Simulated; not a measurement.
Consider Sr2VSnO6.

Space group Fm-3m; spin-polarised. It comes out metallic at this level (no Hubbard term), which in such compounds can be an artefact. Net moment 1.0 μB in the 10-atom cell of the calculation; other magnetic orders weren't tried. The cell comes from a database of computed structures, not from a measurement.

Input file:

```
crystal:
  lattice:
    - [0.0, 4.01240692, 4.01240692]
    - [4.01240692, 0.0, 4.01240692]
    - [4.01240692, 4.01240692, 0.0]
  atoms:
    - { symbol: Sr, position: [0.25, 0.25, 0.25] }
    - { symbol: Sr, position: [0.75, 0.75, 0.75] }
    - { symbol: V, position: [0.5, 0.5, 0.5], spin: -2.0 }
    - { symbol: Sn, position: [0.0, 0.0, 0.0] }
    - { symbol: O, position: [0.74365229, 0.25634771, 0.25634771] }
    - { symbol: O, position: [0.25634771, 0.74365229, 0.74365229] }
    - { symbol: O, position: [0.25634771, 0.74365229, 0.25634771] }
    - { symbol: O, position: [0.74365229, 0.25634771, 0.74365229] }
    - { symbol: O, position: [0.25634771, 0.25634771, 0.74365229] }
    - { symbol: O, position: [0.74365229, 0.74365229, 0.25634771] }
magnetization:
  spin_polarized: true
basis:
  ecutwfc: 420
  fft_grid_basis: typed
kpoints:
  mp_grid: { grid: [6, 6, 6] }
hamiltonian:
  xc: pbe
scf:
  occupations: { method: gaussian, width: 0.05 }
output:
  forces: true
  stress: true
  eigenvalues: true
  bader: true
  write_density: true
  volumetric_format: npy
  populations: true
  elf: true
```

Launched as:

```sh
dft run input.yaml --threads 2 --pin off --max-ram 4096MiB --backend cpu --events-out ev --progress --plain --runs-dir out
```

The picture shows the conventional cell (a = 8.02 Å, b = 8.02 Å, c = 8.02 Å, α = 90.00°, β = 90.00°, γ = 90.00°).

Computed with DFT PBE, scalar-relativistic, plane waves, PAW.

### Predict the deformation density (crystal less neutral atoms): where will charge gather?

O–V (1.96 Å): Δρ is +0.06 e/Å³ at the midpoint (close to a masked core, so read it with care).
- O–Sn (2.06 Å): Δρ is +0.007 e/Å³ at the midpoint (close to a masked core, so read it with care).
- O–Sr (2.84 Å): Δρ is −0.012 e/Å³ at the midpoint, so little or no bond charge builds up halfway.
- Sr–V (3.47 Å): Δρ is −0.04 e/Å³ at the midpoint.
- Over the whole cell, outside the masked cores, the largest gain lies at the edge of the masked core of O, and the largest loss lies at the edge of the masked core of Sn.
- The rearranged charge, half the integral of |Δρ|, is about 0.27 e an atom.
- Bader charges: Sr +1.60, V +2.10, Sn +2.44 and O −1.29 e.

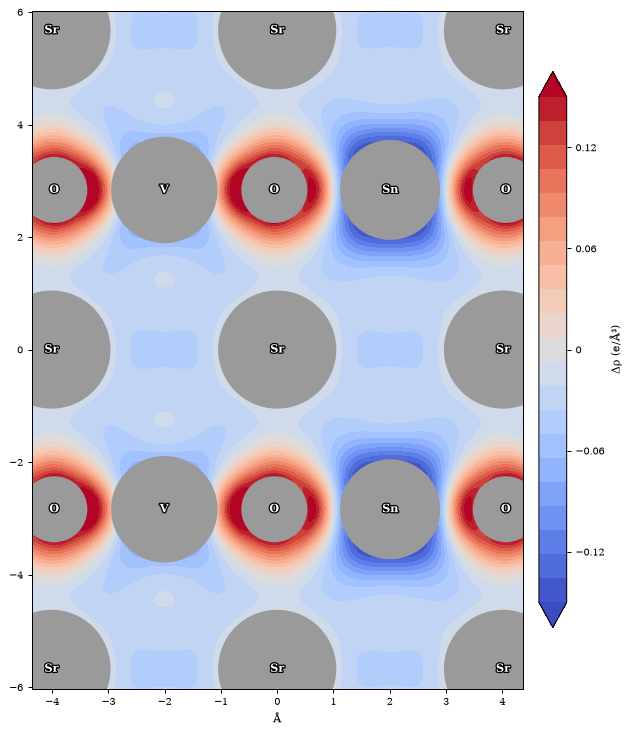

Computed deformation density: a map on the (101) plane of the conventional cell, with grey discs over the atomic cores.

Cores are masked to 1.0 Å (Sr), 0.9 Å (V), 0.9 Å (Sn) and 0.6 Å (O).

In a PAW calculation such maps are meaningful between the atoms, not at the nuclei.

Cost of the run: 47 s on 2 threads of Arm Neoverse V1, with other jobs on the host, peak memory 0.56 GiB.
